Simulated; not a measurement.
# Collinear magnetic orders of MnGaGe

Wanted: the moments of MnGaGe and the energy of each order that was tried.

Program: an electronic-structure code. Level of theory: PBEsol; plane-wave spin-polarised DFT, collinear, default PAW files, self-consistent single point. Results are calculated unless marked as measured.

In doubt: warnings of the run leave room for a lower electronic state (steps 3, 4, 5), so energies may not be the lowest and differences between runs may mislead.

## Step 1: The starting structure

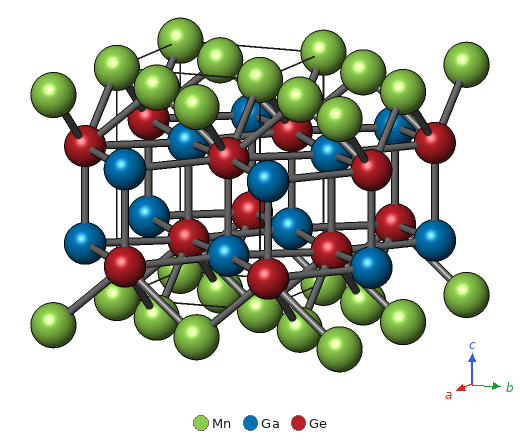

The cell as given, slightly off an axis (manganese green, gallium blue, germanium red). 2×2×1 cells are drawn. Some periodic images of atoms are drawn too.

## Step 2: Order 1, typed as ferro ++

A self-consistent run from these starting moments shows which magnetic state they lead to.

All moments start parallel, the simplest order.

File input.yaml:

```yaml
crystal:
  lattice:
    - [3.945957, 0.0, 0.0]
    - [0.0, 3.945957, 0.0]
    - [0.0, 0.0, 5.910882]
  atoms:
    - { symbol: Mn, position: [0.0, 0.0, 0.0], spin: 3.5 }
    - { symbol: Mn, position: [0.5, 0.5, 0.0], spin: 3.5 }
    - { symbol: Ga, position: [0.0, 0.5, 0.703773] }
    - { symbol: Ga, position: [0.5, 0.0, 0.296227] }
    - { symbol: Ge, position: [0.0, 0.5, 0.280947] }
    - { symbol: Ge, position: [0.5, 0.0, 0.719053] }
magnetization:
  spin_polarized: true
kpoints:
  mp_grid: { grid: [10, 10, 6] }
hamiltonian:
  xc: pbesol
scf:
  occupations: { method: fermi_dirac, width: 0.1 }
checkpoint:
  write: ground.run
  compress: false
  write_wavefunctions: false
  write_every: 100000
```

Run with:

```bash
$ dft run input.yaml --threads 8 --pin off --max-ram 15360MiB --backend cpu --events-out ev --progress --plain --runs-dir out
```

Numbers of over 12 decimals in the logs are rounded to 6 here.

The log of the run:

```text
Engine: dft, aarch64-unknown-linux-gnu
Pseudopotentials: kind: paw
Pseudopotential: Mn, paw, valence charge 15, recommended cutoff 420 eV (normal), Mn.paw
Pseudopotential: Ga, paw, valence charge 13, recommended cutoff 420 eV (normal), Ga.paw
Pseudopotential: Ge, paw, valence charge 14, recommended cutoff 420 eV (normal), Ge.paw
Functional definition: PBEsol
  exchange = pbesol_x
  correlation = pbesol_c
Crystal: 6 atoms, lattice volume = 92.036 Å³
Basis set: ecut = 420 eV, 1803 PW (Γ)
Bands: 55, of which v1, the nominal top of the filled ones, is band 42 counted from 1 (41 counted from 0)
Symmetry: 16 space group operations
Space group: P4/nmm (ITA 129), of the structure as read, at distance tolerance 4.5e-5 Å
Magnetic group: BNS 129.411 (UNI 1071), of the structure as read, at distance tolerance 4.5e-5 Å
k-points: 84 of 600
Non-local potential: Mn, projectors of the file, l = 0: 3, l = 1: 2, l = 2: 3, l = 3: 1
Non-local potential: Ga, projectors of the file, l = 0: 2, l = 1: 2, l = 2: 3, l = 3: 1
Non-local potential: Ge, projectors of the file, l = 0: 2, l = 1: 2, l = 2: 3, l = 3: 1
PAW form: soft (Blöchl's): semilocal exchange-correlation on the pseudo side does not see the compensation charge
PAW frozen core: Mn, regenerated for the run's functional, and the local potential with it (the file was generated under x = pbe(κ = 0.804, μ = 0.219515), c = pbe(β = 0.066725))
PAW frozen core: Ga, regenerated for the run's functional, and the local potential with it (the file was generated under x = pbe(κ = 0.804, μ = 0.219515), c = pbe(β = 0.066725))
PAW frozen core: Ge, regenerated for the run's functional, and the local potential with it (the file was generated under x = pbe(κ = 0.804, μ = 0.219515), c = pbe(β = 0.066725))
PAW one-centre angular grid: Mn, 590 points (default); XC on 64 Gauss nodes
PAW one-centre angular grid: Ga, 590 points (default); XC on 64 Gauss nodes
PAW one-centre angular grid: Ge, 590 points (default); XC on 64 Gauss nodes
Initial density: superposition of atomic densities (chi_scale 0.1, normalization cell)
Starting moments: Σ|m| = 7 μB on 2 of 6 sites
Initial wavefunctions: pseudopotential atomic-orbital guess
Functional: x = pbesol(κ = 0.804, μ = 0.123457), c = pbesol(β = 0.046)
iter 1 solved again at ethr=3.10e-3 eV; its pass at ethr=3.10e-3 eV (dr2=2.60e0 eV) is discarded
SCF iter   1: F=—  HF=-23731.547025 eV  |F-HF|=—  |Δ(HF+E_count)|=         —  Δρ=8.26e-2 (↑8.26e-2 ↓5.47e-2)  dr2=2.62e0  dr2_m=3.64e0  M=3.935 μB ∫|m|=4.562 μB  β_m=0.30  ethr=3.10e-3  ⟨swp⟩=1.2  Hψ=40794  notcnv=0
Mixer restart at iter 1: flushing history
preconditioner: auto → Kerker (q_TF=auto, 2.687 Å⁻¹)  [metal: Δε(μ)=0.001 eV  Ē_g=16.568 eV  σ=0.100 eV  W_gap=0.00  n_scr=36 (ndim 8)  ℏωp=31.9 eV  f_vac=0.000  D(μ)=3.39/eV (n_scr^D=28)]
spin=Collinear: Kerker preconditioning applied to the charge; magnetization (m = ρ↑ − ρ↓) channel mixes plain (no charge-response kernel on spin).
SCF iter   2: F=—  HF=-23730.648257 eV  |F-HF|=—  |Δ(HF+E_count)|=   8.99e-1  Δρ=4.22e-2 (↑3.51e-2 ↓4.22e-2)  dr2=2.18e0  dr2_m=1.09e0  M=4.204 μB ∫|m|=4.895 μB  β_m=0.46  ethr=3.10e-3  ⟨swp⟩=2.0  Hψ=11563  notcnv=0
SCF iter   3: F=—  HF=-23731.738144 eV  |F-HF|=—  |Δ(HF+E_count)|=    1.09e0  Δρ=2.67e-2 (↑1.76e-2 ↓2.67e-2)  dr2=1.76e0  dr2_m=3.37e-1  M=4.036 μB ∫|m|=4.719 μB  β_m=0.73  ethr=2.59e-3  ⟨swp⟩=2.4  Hψ=12301  notcnv=0  defer=303
SCF iter   4: F=—  HF=-23731.514065 eV  |F-HF|=—  |Δ(HF+E_count)|=   2.24e-1  Δρ=6.51e-3 (↑6.51e-3 ↓5.42e-3)  dr2=2.68e-1  dr2_m=1.63e-2  M=3.804 μB ∫|m|=4.394 μB  β_m=0.78  ethr=2.09e-3  ⟨swp⟩=3.0  Hψ=13676  notcnv=0  defer=374
SCF iter   5: F=—  HF=-23731.667615 eV  |F-HF|=—  |Δ(HF+E_count)|=         —  Δρ=9.14e-3 (↑3.14e-3 ↓9.14e-3)  dr2=1.19e-1  dr2_m=1.01e-2  M=3.935 μB ∫|m|=4.493 μB  β_m=0.78  ethr=3.20e-4  ⟨swp⟩=3.1  Hψ=18107  notcnv=0  defer=381
Mixer restart at iter 5: flushing history
SCF iter   6: F=—  HF=-23731.739306 eV  |F-HF|=—  |Δ(HF+E_count)|=   7.17e-2  Δρ=8.41e-3 (↑8.41e-3 ↓5.02e-3)  dr2=1.07e-2  dr2_m=3.42e-2  M=4.089 μB ∫|m|=4.679 μB  β_m=0.78  ethr=1.41e-4  ⟨swp⟩=2.0  Hψ=17782  notcnv=0  defer=381
SCF iter   7: F=—  HF=-23731.722905 eV  |F-HF|=—  |Δ(HF+E_count)|=   1.64e-2  Δρ=3.93e-3 (↑1.50e-3 ↓3.93e-3)  dr2=3.33e-2  dr2_m=1.51e-3  M=4.069 μB ∫|m|=4.655 μB  β_m=0.81  ethr=1.27e-5  ⟨swp⟩=2.0  Hψ=19391  notcnv=0  defer=359
SCF iter   8: F=—  HF=-23731.719695 eV  |F-HF|=—  |Δ(HF+E_count)|=   3.21e-3  Δρ=2.63e-3 (↑2.63e-3 ↓9.39e-4)  dr2=7.62e-3  dr2_m=6.83e-4  M=4.150 μB ∫|m|=4.763 μB  β_m=0.85  ethr=1.27e-5  ⟨swp⟩=2.1  Hψ=18340  notcnv=0  defer=356
SCF iter   9: F=—  HF=-23731.720955 eV  |F-HF|=—  |Δ(HF+E_count)|=   1.26e-3  Δρ=9.95e-4 (↑9.95e-4 ↓7.81e-4)  dr2=2.55e-3  dr2_m=1.87e-5  M=4.134 μB ∫|m|=4.747 μB  β_m=0.76  ethr=9.08e-6  ⟨swp⟩=2.0  Hψ=16147  notcnv=0  defer=356
SCF iter  10: F=—  HF=-23731.720577 eV  |F-HF|=—  |Δ(HF+E_count)|=   3.78e-4  Δρ=3.54e-4 (↑3.54e-4 ↓1.18e-4)  dr2=1.96e-4  dr2_m=1.45e-5  M=4.125 μB ∫|m|=4.734 μB  β_m=0.84  ethr=3.03e-6  ⟨swp⟩=2.0  Hψ=14937  notcnv=0  defer=356
SCF iter  11: F=—  HF=-23731.720578 eV  |F-HF|=—  |Δ(HF+E_count)|=   9.13e-7  Δρ=6.78e-5 (↑6.78e-5 ↓6.69e-5)  dr2=2.34e-5  dr2_m=4.46e-8  M=4.123 μB ∫|m|=4.732 μB  β_m=0.68  ethr=2.33e-7  ⟨swp⟩=2.0  Hψ=15034  notcnv=0  defer=356
SCF iter  12: F=—  HF=-23731.720569 eV  |F-HF|=—  |Δ(HF+E_count)|=   8.87e-6  Δρ=5.11e-5 (↑2.91e-5 ↓5.11e-5)  dr2=9.59e-6  dr2_m=1.42e-7  M=4.124 μB ∫|m|=4.733 μB  β_m=0.84  ethr=2.78e-8  ⟨swp⟩=2.0  Hψ=12778  notcnv=0  defer=356
SCF iter  13: F=—  HF=-23731.720571 eV  |F-HF|=—  |Δ(HF+E_count)|=   1.68e-6  Δρ=1.45e-5 (↑1.45e-5 ↓7.45e-6)  dr2=4.51e-7  dr2_m=1.72e-8  M=4.123 μB ∫|m|=4.732 μB  β_m=0.92  ethr=1.14e-8  ⟨swp⟩=2.0  Hψ=10479  notcnv=0  defer=356
SCF iter  14: F=—  HF=-23731.720571 eV  |F-HF|=—  |Δ(HF+E_count)|=   3.15e-8  Δρ=3.75e-6 (↑2.52e-6 ↓3.75e-6)  dr2=1.37e-8  dr2_m=6.15e-9  M=4.123 μB ∫|m|=4.732 μB  β_m=0.96  ethr=5.37e-10  ⟨swp⟩=2.0  Hψ=11014  notcnv=0  defer=356
SCF iter  15: F=-23731.720571 eV  HF=-23731.720571 eV  |F-HF|=5.60e-9  |Δ(HF+E_count)|=   2.44e-8  Δρ=1.30e-6 (↑1.30e-6 ↓9.64e-7)  dr2=5.87e-9  dr2_m=3.67e-11  M=4.123 μB ∫|m|=4.732 μB  ethr=1.63e-11  ⟨swp⟩=1.6  Hψ=22193  notcnv=0
SCF 1 converged in 15 iterations: F = -23731.720571 eV  dr2 = 5.87e-9
  greatest PAW one-centre occupation: 1.001 electrons in one spin orbital (limit 2), on the Mn atom at site 1 (counted from 0), in its partial waves of l = 1
SCF converged after 15 iterations
Magnetization: 4.1233 μB (44.0616 up, 39.9384 down)
Absolute magnetization: 4.7321 μB (∫|ρ↑−ρ↓|, with the PAW one-centre terms)
Spin contamination: 0.1723 ħ² per cell (⟨S²⟩ above its minimum at these occupations)
Per-site moments (μB) at R_I (Å): [(2.117009, 1.063769), (2.117009, 1.063769), (-0.027347, 1.030951), (-0.027347, 1.030951), (-0.056367, 1.030951), (-0.056367, 1.030951)]
Free energy (F): -23731.720571 eV
Harris-Foulkes:  -23731.720571 eV  (|F-HF|=5.60e-9)
Internal energy: -23731.615170 eV  (E = F + TS)
E sigma→0 (E₀):  -23731.667870 eV
Entropy (-TS):   -0.105401 eV (-17.567 meV/atom)
Fermi energy:    13.439141 eV
--- Per-component energies (eV) ---
  E_band       = -665.944541
  E_kinetic    = 1071.184568
  E_local      = -11855.774781  (includes V_loc(G=0)·N_el)
  E_nonlocal   = 2178.767608
  E_hartree    = 5263.266710
  E_xc         = -515.780971
  E_vxc        = -539.892221  (∫ρ·V_xc dr)
  E_paw        = -10399.148128  (= ΣΔE_a)
  E_vpaw       = -2046.768120  (= ΣTr[D̂ρ^β])
  E_aug_tail   = 0.000049  (compensation charges beyond the density's cutoff)
  E_ewald      = -9478.031355
  E_core_change = 3.901129  (= ΣΔE_core)
  E_smearing   = -0.105401  (= −TS)
  E_closure    = 0.000000  (closes the sum)
  Σ components = -23731.720571   (vs F -23731.720571, Δ=0.00e0)
```

Run time: 14 s. Hardware: 8 threads of Arm Neoverse V1, shared host; peak memory 0.98 GiB; 1.8 min of CPU time.

Site moment by atom:

```
atom  site moment (μB)
 Mn1              2.12
 Mn2              2.12
 Ga3             -0.03
 Ga4             -0.03
 Ge5             -0.06
 Ge6             -0.06
```

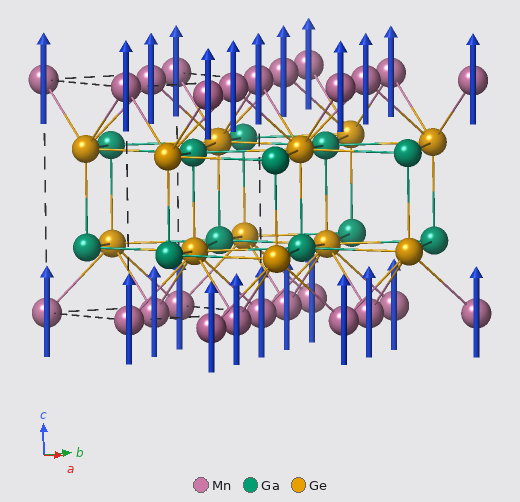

Site moment as arrows, the longest 2.12 μB. Up and down stand for the sign. Arrows give size and sign along the axis of quantisation, drawn up and down the page. 2×2×1 cells are drawn. Some periodic images of atoms are drawn too.

The run ends ferromagnetic, with moments up to 2.12 μB.

## Step 3: Start 2: antiferro +−

Now an order with opposed moments, at the same cutoff and smearing.

Changes to input.yaml since step 2:

```diff
@@ -7,3 +7,3 @@
     - { symbol: Mn, position: [0.0, 0.0, 0.0], spin: 3.5 }
-    - { symbol: Mn, position: [0.5, 0.5, 0.0], spin: 3.5 }
+    - { symbol: Mn, position: [0.5, 0.5, 0.0], spin: -3.5 }
     - { symbol: Ga, position: [0.0, 0.5, 0.703773] }
```

The log of the run:

```text
[...]
Crystal: 6 atoms, lattice volume = 92.036 Å³
Basis set: ecut = 420 eV, 1803 PW (Γ)
Bands: 55, of which v1, the nominal top of the filled ones, is band 42 counted from 1 (41 counted from 0)
Symmetry: 8 space group operations
[...]
k-points: 84 of 600 (time reversal used)
[...]
Starting moments: Σ|m| = 7 μB on 2 of 6 sites
Starting magnetic order: antiferromagnet; an inversion exchanges its spin sublattices: spin-degenerate at every k-point
[...]
SCF iter  16: F=-23731.541113 eV  HF=-23731.541113 eV  |F-HF|=1.64e-8  |Δ(HF+E_count)|=   3.18e-9  Δρ=1.98e-6 (↑1.98e-6 ↓1.81e-6)  dr2=1.77e-8  dr2_m=2.45e-10  M=-0.000 μB ∫|m|=5.599 μB  ethr=1.78e-12  ⟨swp⟩=1.0  Hψ=24344  notcnv=0
SCF 1 converged in 16 iterations: F = -23731.541113 eV  dr2 = 1.77e-8
[...]
WARN: an SCF from ferromagnetic starting moments (-3.50, -3.50, 0.00, 0.00, 0.00, 0.00 Bohr magnetons, atom by atom) was not made, by what the run has read of turns of its moments that order reads lower: the deck asks for what bars it, or types moments that do (magnetization.spin_polarized, in the input reference, names some of the keys), or the run goes by scf.lower_state_search: light, the default, which as a rule tries one only behind a close that has lost an order of both signs, or on which an open d or half-filled 4f shell of a PAW file has lost a moment that was set nearer to Hund's than to what is left; [rest of the remark cut]
SCF converged after 16 iterations
Magnetization: -0.0000 μB (42.0000 up, 42.0000 down)
Absolute magnetization: 5.6084 μB (∫|ρ↑−ρ↓|, with the PAW one-centre terms)
[...]
Per-site moments (μB) at R_I (Å): [(2.494430, 1.063769), (-2.494431, 1.063769), (-4.7698162685842346e-9, 1.030951), (-4.769816276675742e-9, 1.030951), (7.2724554436924e-8, 1.030951), (7.272455400766761e-8, 1.030951)]
Free energy (F): -23731.541113 eV
[...]
Internal energy: -23731.416191 eV  (E = F + TS)
E sigma→0 (E₀):  -23731.478652 eV
Entropy (-TS):   -0.124921 eV (-20.820 meV/atom)
Fermi energy:    13.360684 eV
[...]
```

The job ended after 24 s (8 threads; peak memory 0.95 GiB).

Site moment by atom:

```
atom  site moment (μB)
 Mn1              2.49
 Mn2             -2.49
 Ga3              0.00
 Ga4              0.00
 Ge5              0.00
 Ge6              0.00
```

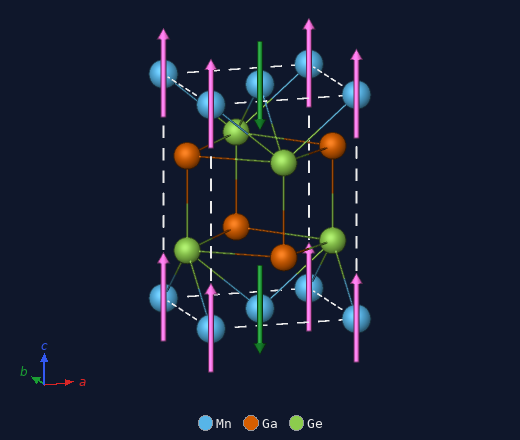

Site moment as arrows, the longest 2.49 μB. Up and down stand for the sign. Arrows give size and sign along the axis of quantisation, drawn up and down the page. The two directions have two colours. Some periodic images of atoms are drawn too.

The run ends antiferromagnetic, with moments up to 2.49 μB, 29.9 meV an atom above the first run in free energy.

## Step 4: Order 3, typed as antiferro q=(0,1/2,0) +−+−

Wavevectors q are in fractions of the reciprocal vectors of the first cell as typed.

The cell is doubled to 12 atoms to hold this order.

input.yaml, the sections that differ from step 3:

```yaml
crystal:
  lattice:
    - [3.945957, 0.0, 0.0]
    - [0.0, 7.891914, 0.0]
    - [0.0, 0.0, 5.910882]
  atoms:
    - { symbol: Mn, position: [0.0, 0.0, 0.0], spin: 3.5 }
    - { symbol: Mn, position: [0.0, 0.5, 0.0], spin: -3.5 }
    - { symbol: Mn, position: [0.5, 0.25, 0.0], spin: 3.5 }
    - { symbol: Mn, position: [0.5, 0.75, 0.0], spin: -3.5 }
    - { symbol: Ga, position: [0.0, 0.25, 0.703773] }
    - { symbol: Ga, position: [0.0, 0.75, 0.703773] }
    - { symbol: Ga, position: [0.5, 0.0, 0.296227] }
    - { symbol: Ga, position: [0.5, 0.5, 0.296227] }
    - { symbol: Ge, position: [0.0, 0.25, 0.280947] }
    - { symbol: Ge, position: [0.0, 0.75, 0.280947] }
    - { symbol: Ge, position: [0.5, 0.0, 0.719053] }
    - { symbol: Ge, position: [0.5, 0.5, 0.719053] }
kpoints:
  mp_grid: { grid: [10, 5, 6] }
# magnetization, hamiltonian, scf, checkpoint: as in step 3
```

The log of the run:

```text
[...]
Crystal: 12 atoms, lattice volume = 184.072 Å³
Basis set: ecut = 420 eV, 3613 PW (Γ)
Bands: 110, of which v1, the nominal top of the filled ones, is band 84 counted from 1 (83 counted from 0)
Symmetry: 4 space group operations
[...]
k-points: 96 of 300
[...]
Starting moments: Σ|m| = 14 μB on 4 of 12 sites
[...]
Free energy (F): -47463.221448 eV
[...]
Internal energy: -47463.009155 eV  (E = F + TS)
E sigma→0 (E₀):  -47463.115302 eV
Entropy (-TS):   -0.212294 eV (-17.691 meV/atom)
Fermi energy:    13.361134 eV
[...]
[key lines of the parts left out:]
SCF converged after 15 iterations
Magnetization: 0.0000 μB (84.0000 up, 84.0000 down)
```

Wall time 51 s (8 threads); peak memory 2.8 GiB; 6.6 min of CPU time.

Site moment by atom:

```
atom  site moment (μB)
 Mn1              2.27
 Mn2             -2.27
 Mn3              2.27
 Mn4             -2.27
 Ga5             -0.01
 Ga6              0.01
 Ga7             -0.01
 Ga8              0.01
 Ge9             -0.02
Ge10              0.02
Ge11             -0.02
Ge12              0.02
```

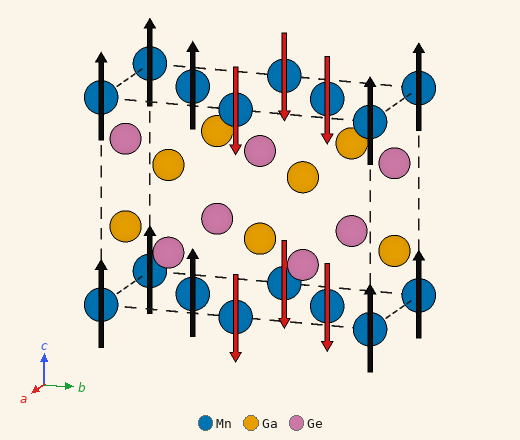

Site moment as arrows, the longest 2.27 μB. Up and down stand for the sign. Arrows give size and sign along the axis of quantisation, drawn up and down the page. The two directions have two colours. Some periodic images of atoms are drawn too.

The run ends antiferromagnetic, with moments up to 2.27 μB, 18.3 meV an atom above the first run in free energy.

## Step 5: Start 4: antiferro q=(0,1/2,1/2) +−+−

A self-consistent run from these starting moments shows which magnetic state they lead to.

This order needs a doubled cell of 12 atoms.

This run holds the same structure in another cell (c 5.911 → 7.107 Å, α 90.0 → 56.3°).

File input.yaml:

```yaml
crystal:
  lattice:
    - [3.945957, 0.0, 0.0]
    - [0.0, 7.891914, 0.0]
    - [0.0, 3.945957, 5.910882]
  atoms:
    - { symbol: Mn, position: [0.0, 0.0, 0.0], spin: 3.5 }
    - { symbol: Mn, position: [0.0, 0.5, 0.0], spin: -3.5 }
    - { symbol: Mn, position: [0.5, 0.25, 0.0], spin: 3.5 }
    - { symbol: Mn, position: [0.5, 0.75, 0.0], spin: -3.5 }
    - { symbol: Ga, position: [0.0, 0.8981135, 0.703773] }
    - { symbol: Ga, position: [0.0, 0.3981135, 0.703773] }
    - { symbol: Ga, position: [0.5, 0.8518865, 0.296227] }
    - { symbol: Ga, position: [0.5, 0.3518865, 0.296227] }
    - { symbol: Ge, position: [0.0, 0.1095265, 0.280947] }
    - { symbol: Ge, position: [0.0, 0.6095265, 0.280947] }
    - { symbol: Ge, position: [0.5, 0.6404735, 0.719053] }
    - { symbol: Ge, position: [0.5, 0.1404735, 0.719053] }
magnetization:
  spin_polarized: true
kpoints:
  mp_grid: { grid: [9, 6, 6] }
hamiltonian:
  xc: pbesol
scf:
  occupations: { method: fermi_dirac, width: 0.1 }
checkpoint:
  write: ground.run
  compress: false
  write_wavefunctions: false
  write_every: 100000
```

The log of the run:

```text
[...]
Crystal: 12 atoms, lattice volume = 184.072 Å³
Basis set: ecut = 420 eV, 3623 PW (Γ)
Bands: 110, of which v1, the nominal top of the filled ones, is band 84 counted from 1 (83 counted from 0)
Symmetry: 4 space group operations
[...]
k-points: 100 of 324
[...]
Starting moments: Σ|m| = 14 μB on 4 of 12 sites
[...]
Free energy (F): -47463.215674 eV
[...]
Internal energy: -47463.013736 eV  (E = F + TS)
E sigma→0 (E₀):  -47463.114705 eV
Entropy (-TS):   -0.201938 eV (-16.828 meV/atom)
Fermi energy:    13.355130 eV
[...]
[key lines of the parts left out:]
SCF converged after 14 iterations
Magnetization: 0.0000 μB (84.0000 up, 84.0000 down)
```

Elapsed: 48 s, on 8 threads; peak memory 2.9 GiB.

The run ends antiferromagnetic, with moments up to 2.25 μB, 18.8 meV an atom above the first run in free energy.

(Continued in part 2 of 2.)

[Logs and program files are shortened in this print: banners, set-up blocks, solver, clock and traceback lines can be left out without a mark of their own.]

[Logs are printed without paths, hosts, clocks, repeated set-up lines and the standing remarks that a program may print on its own settings, such as how far it seeks lower states.]

[Hosts, paths, dates, database ids (printed as entryN), source tags and the programs' standing remarks are cut or masked in the printed files.]

[Where a cell is said to come from a database of computed structures, the database is the Materials Project.]
